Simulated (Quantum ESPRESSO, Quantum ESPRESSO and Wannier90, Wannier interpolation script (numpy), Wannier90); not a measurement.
## Co: anisotropy of the anomalous Hall effect

The moments of Co are set along different axes. Does the Hall vector follow them, and does its size change?

Program: Quantum ESPRESSO and Wannier90. Level of theory: PBE, plane waves, spinors with spin–orbit coupling; Wannier interpolation. Results are calculated unless marked as measured.

**What experiment says.** Anomalous Hall conductivity: 480 S/cm (counted along the magnetisation); hexagonal cobalt, as quoted in X. Wang, D. Vanderbilt, J. R. Yates and I. Souza, arXiv:0708.0858 (2007), Table II.

Report form: the programs' logs are mostly left out.

**1. Set-up**

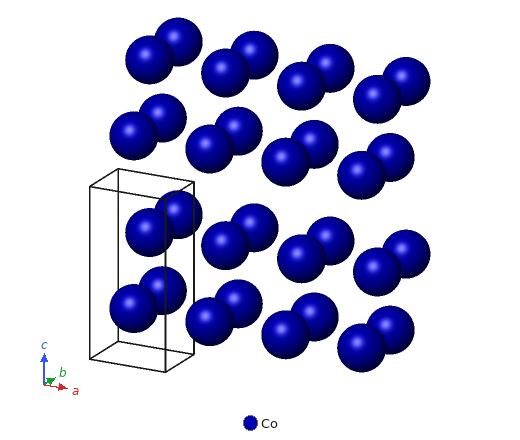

The cell as given, slightly off an axis (cobalt blue). 4×2×2 cells are drawn.

The cell is taken from the Crystallography Open Database. 

**2. SCF on spinors, Quantum ESPRESSO**

Anomalous and spin Hall currents need spin–orbit coupling here, so the states are spinors from the start. The run fixes the density and the energy scale for the windows of the Wannier step. With the coupling on, the direction of the moments lowers the symmetry and decides which components may be finite.

Starting order: parallel moments, majority spin along (0.00, 0.00, 1.00).

scf.in

```
&control
  calculation = 'scf', prefix = 'w', outdir = './tmp', pseudo_dir = './pseudo'
/
&system
  ibrav = 0, nat = 2, ntyp = 1
  ecutwfc = 82
  occupations = 'smearing', smearing = 'fd', degauss = 0.003675
  nbnd = 55
  noncolin = .true., lspinorb = .true.
  starting_magnetization(1) = 0.176, angle1(1) = 0.0000, angle2(1) = 0.0000
/
&electrons
  conv_thr = 1e-09, mixing_beta = 0.4, mixing_mode = 'plain', electron_maxstep = 100
/
CELL_PARAMETERS angstrom
 2.50740000 0.00000000 0.00000000
 -1.25370000 2.17147210 0.00000000
 0.00000000 0.00000000 4.06990000
ATOMIC_SPECIES
 Co 1.0 Co.upf
ATOMIC_POSITIONS crystal
 Co 0.33333333 0.66666667 0.25000000
 Co 0.66666667 0.33333333 0.75000000
K_POINTS automatic
 10 10 5 0 0 0
```

Started as:

```bash
> OMP_NUM_THREADS=1 mpirun -n 4 pw.x -nk 4 -in scf.in > scf.out
```

Run time: 16 s. Hardware: 4 MPI ranks of AMD EPYC 9R45, shared host; 64 s of CPU time.

This step gave:

| Item | Value |
| --- | --- |
| Fermi energy | 18.73 eV |
| magnetization | 0, 0, 3.38 μB |
| absolute magnetization | 3.73 μB |

The run ends ferromagnetic, in the typed pattern.

**3. Non-self-consistent run**

This interface needs every point of a uniform mesh, without symmetry, and many empty states for the outer window.

nscf.in

```
&control
  calculation = 'nscf', prefix = 'w', outdir = './tmp', pseudo_dir = './pseudo', verbosity = 'low'
/
&system
  ibrav = 0, nat = 2, ntyp = 1
  ecutwfc = 82
  occupations = 'smearing', smearing = 'fd', degauss = 0.003675
  nbnd = 90
  noncolin = .true., lspinorb = .true.
  starting_magnetization(1) = 0.176, angle1(1) = 0.0000, angle2(1) = 0.0000
  nosym = .true., noinv = .true.
/
&electrons
  conv_thr = 1e-09, mixing_beta = 0.4, mixing_mode = 'plain', electron_maxstep = 100, diago_full_acc = .true.
/
CELL_PARAMETERS angstrom
 2.50740000 0.00000000 0.00000000
 -1.25370000 2.17147210 0.00000000
 0.00000000 0.00000000 4.06990000
ATOMIC_SPECIES
 Co 1.0 Co.upf
ATOMIC_POSITIONS crystal
 Co 0.33333333 0.66666667 0.25000000
 Co 0.66666667 0.33333333 0.75000000
K_POINTS crystal
144
 0.0000000000 0.0000000000 0.0000000000 0.00694444
 0.0000000000 0.0000000000 0.2500000000 0.00694444
 0.0000000000 0.0000000000 0.5000000000 0.00694444
 ... (the rest of the uniform mesh)
```

Started as:

```bash
> OMP_NUM_THREADS=1 mpirun -n 4 pw.x -nk 4 -in nscf.in > nscf.out
```

Wall time 5.4 s (4 MPI ranks).

The run ended with an error.

The Davidson solver's overlap matrix lost its positive definiteness, a known stop of this solver when many empty states are asked for; the log doesn't name the cause. The step is repeated with the slower conjugate-gradient solver.

**4. States on the Wannier mesh**

The step is run again.

nscf.in, as its differences from that of step 3:

```diff
@@ -13,3 +13,3 @@
 &electrons
-  conv_thr = 1e-09, mixing_beta = 0.4, mixing_mode = 'plain', electron_maxstep = 100, diago_full_acc = .true.
+  conv_thr = 1e-09, mixing_beta = 0.4, mixing_mode = 'plain', electron_maxstep = 100, diago_full_acc = .true., diagonalization = 'cg'
 /
```

Wall time 2.2 min (4 MPI ranks).

**5. The interface to Wannier90**

Overlaps between neighbouring points give spreads and the position operator; the spin matrices serve the spin current.

pw2wan.in

```
&inputpp
  outdir = './tmp', prefix = 'w', seedname = 'w'
  write_mmn = .true., write_amn = .true., write_spn = .true., spn_formatted = .true.
/
```

Started as:

```bash
> OMP_NUM_THREADS=1 mpirun -n 4 pw2wannier90.x -in pw2wan.in > pw2wannier90.out
```

Run time: 20 s. Hardware: 4 MPI ranks; 80 s of CPU time.

**6. Wannier90**

The subspace is chosen for smoothness across the zone with the frozen states kept; with no localisation steps the functions are the projections of the trial orbitals on that subspace.

w.win

```
num_wann = 36
num_bands = 74
exclude_bands = 1-16
dis_win_max = 65.72
dis_froz_max = 21.73
dis_num_iter = 40
dis_conv_tol = 1e-7
dis_mix_ratio = 0.8
num_iter = 0
conv_tol = 1e-6
conv_window = 4
num_print_cycles = 50
guiding_centres = true
spinors = true
spn_formatted = true
write_u_matrices = true
begin projections
f=0.333333,0.666667,0.250000:s;p;d
f=0.666667,0.333333,0.750000:s;p;d
end projections
begin unit_cell_cart
ang
 2.50740000 0.00000000 0.00000000
 -1.25370000 2.17147210 0.00000000
 0.00000000 0.00000000 4.06990000
end unit_cell_cart
begin atoms_frac
Co 0.33333333 0.66666667 0.25000000
Co 0.66666667 0.33333333 0.75000000
end atoms_frac
mp_grid = 6 6 4
begin kpoints
 0.0000000000 0.0000000000 0.0000000000
 0.0000000000 0.0000000000 0.2500000000
 0.0000000000 0.0000000000 0.5000000000
 ... (the rest of the uniform mesh)
end kpoints
```

Started as:

```bash
> OMP_NUM_THREADS=1 mpirun -n 4 wannier90.x w > wannier90.out
```

Wannier90's subspace iteration was stopped at its cap, which is common practice; the check of the interpolation is the first test of the model.

Read from the output:

```yaml
gauge_invariant_spread: 20.08 Å²
diagonal_spread: 0.01279 Å²
off_diagonal_spread: 17.38 Å²
total_spread: 37.47 Å²
```

**7. Berry-phase sums**

Now the model is summed over the zone. Several meshes show the convergence; the finer ones use the symmetry of the state to skip equivalent points.

A script takes Wannier90's subspace and gauge as they are, with no iterations of its own, and reads the exact spin matrices. Pairs of states closer than 0.02 eV are damped in the spin and orbital sums (the key broadening serves the optics alone). Meshes are rounded to multiples of the Wannier mesh, and the results are averaged over the point group, which imposes its zeros and equalities. The key l_leaves_out drops the listed p shells from the orbital operator. Vectors are given as (σ_yz, σ_zx, σ_xy). The axis is that of the majority spin, which the programs print as a positive magnetization (up less down electrons); the magnetic moment of electrons points against their spin, so papers that count along it give the other sign.

berry.in

```
seed = w
model = wannier90
reduce_mesh = true
fermi_energy = 18.72958
temperature = 100
threads = 4
electrons = 18
moments = 0.000 -0.000 1.770  -0.000 0.000 1.770
meshes = 42 42 28  90 90 60  132 132 88
outer_window = 9.59 65.72
frozen_window = 9.59 21.73
l_leaves_out = 2 5  # p shells of the metals
broadening = 0.05
plane = -0.5 -0.0 -0.5  1 0 0  0 0 1
plane_points = 61
node_window = 0.2
node_mesh = 14
```

Started as:

```bash
> python berry.py berry.in
```

Wall time 73 s (4 threads); peak memory 0.58 GiB; 4.3 min of CPU time.

The model could not be held against a path, so its sums are not taken as properties.

Numbers from this step:

| Item | Value |
| --- | --- |
| least singular value of the projections | 0.2573 |

**8. SCF on spinors, Quantum ESPRESSO**

The moments are set along another axis, and the chain is run anew.

Starting order: parallel moments, majority spin along (1.00, 0.00, 0.00).

scf.in, as its differences from that of step 2:

```diff
@@ -9,3 +9,3 @@
   noncolin = .true., lspinorb = .true.
-  starting_magnetization(1) = 0.176, angle1(1) = 0.0000, angle2(1) = 0.0000
+  starting_magnetization(1) = 0.176, angle1(1) = 90.0000, angle2(1) = 0.0000
 /
```

Started as:

```bash
> OMP_NUM_THREADS=1 mpirun -n 4 pw.x -nk 4 -in scf.in > scf.out
```

Run time: 34 s. Hardware: 4 MPI ranks.

Read from the output:

- Fermi energy: 18.73 eV
- magnetization: 3.38, 0, 0 μB
- absolute magnetization: 3.73 μB

The run ends ferromagnetic, in the typed pattern.

**9. Wannier90**

Wannier90 is run for this member, with no localisation steps.

w.win is that of step 6.

Started as:

```bash
> OMP_NUM_THREADS=1 mpirun -n 4 wannier90.x w > wannier90.out
```

Wannier90's subspace iteration was stopped at its cap, which is common practice; the check of the interpolation is the first test of the model.

Numbers from this step:

| Property | Result |
| --- | --- |
| gauge-invariant spread | 20.08 Å² |
| diagonal spread | 0.01264 Å² |
| off-diagonal spread | 17.38 Å² |
| total spread | 37.47 Å² |

**10. Sums over the zone**

The same sums are made on Wannier90's model.

berry.in

```
seed = w
model = wannier90
reduce_mesh = true
fermi_energy = 18.72990
temperature = 100
threads = 4
electrons = 18
moments = 1.770 -0.000 0.000  1.770 -0.000 -0.000
meshes = 30 30 20  60 60 40  90 90 60
outer_window = 9.59 65.72
frozen_window = 9.59 21.73
l_leaves_out = 2 5  # p shells of the metals
broadening = 0.05
plane = -0.5 -0.0 -0.5  1 0 0  0 0 1
plane_points = 61
node_window = 0.2
node_mesh = 14
```

Started as:

```bash
> python berry.py berry.in
```

Run time: 54 s. Hardware: 4 threads; peak memory 0.58 GiB.

The model could not be held against a path, so its sums are not taken as properties.

Numbers from this step:

```yaml
least_singular_value_of_the_projections: 0.2571
```

**11. Summary of results**

- comparison: none obtained

In words: Fewer than two runs gave values that stand (spin along (0.00, 0.00, 1.00): the model could not be checked on a path and spin along (1.00, 0.00, 0.00): the model could not be checked on a path), so the series gives no comparison.

[Logs and program files are shortened in this print: banners, set-up blocks, solver, clock and traceback lines can be left out without a mark of their own.]

[Logs are printed without paths, hosts, clocks, repeated set-up lines and the standing remarks that a program may print on its own settings, such as how far it seeks lower states.]

[Hosts, paths, dates, database ids (printed as entryN), source tags and the programs' standing remarks are cut or masked in the printed files.]

[Where a cell is said to come from a database of computed structures, the database is the Materials Project.]

[Lattice constants of own cells that a recipe calls measured were typed without a cited source.]

[This study's Quantum ESPRESSO runs used version 7.5.]
